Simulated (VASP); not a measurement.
# InSe: electron bands, by element

InSe, hexagonal, space group P6₃/mmc (No. 194); a = 4.009 Å and c = 17.016 Å. Calculated in VASP with the PBEsol functional (7 × 7 × 2 k-points). The size of the dots shows how much of each state lies on each element, as shares of the weight projected on atoms.

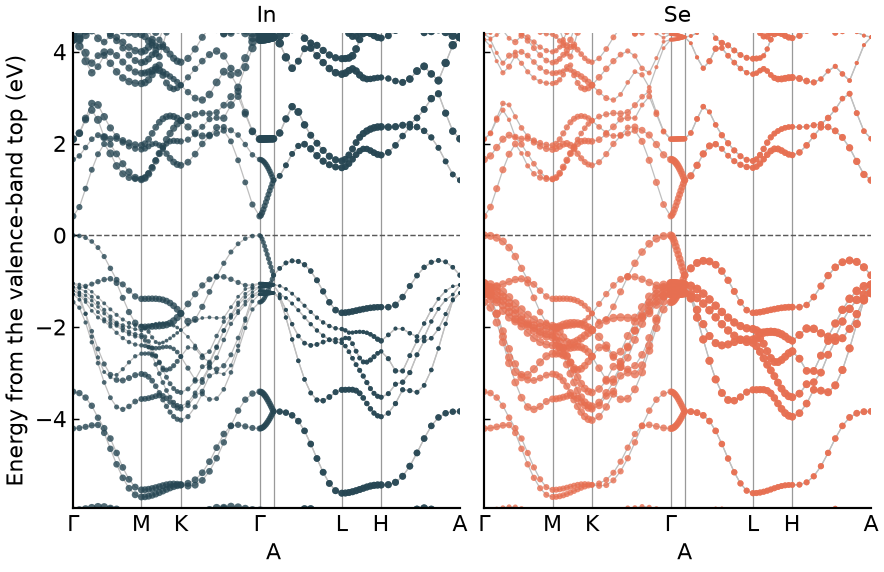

At the valence-band top, at Γ, 75 % of the weight lies on Se and 25 % on In. At the conduction-band bottom, at Γ, 50 % of the weight lies on In and 50 % on Se. Both band edges lie at Γ on this path. The gap is 0.42 eV and direct on this path, to within 0.01 eV. The run leaves out spin–orbit coupling, which for In splits and shifts bands noticeably.

Cost of the run (VASP, SCF and bands, PBEsol, InSe, 8 atoms, k-mesh 7×7×2, cutoff 400 eV): 2.7 min of wall time on 4 MPI ranks of Intel Xeon Platinum 8488C (Sapphire Rapids), shared host.
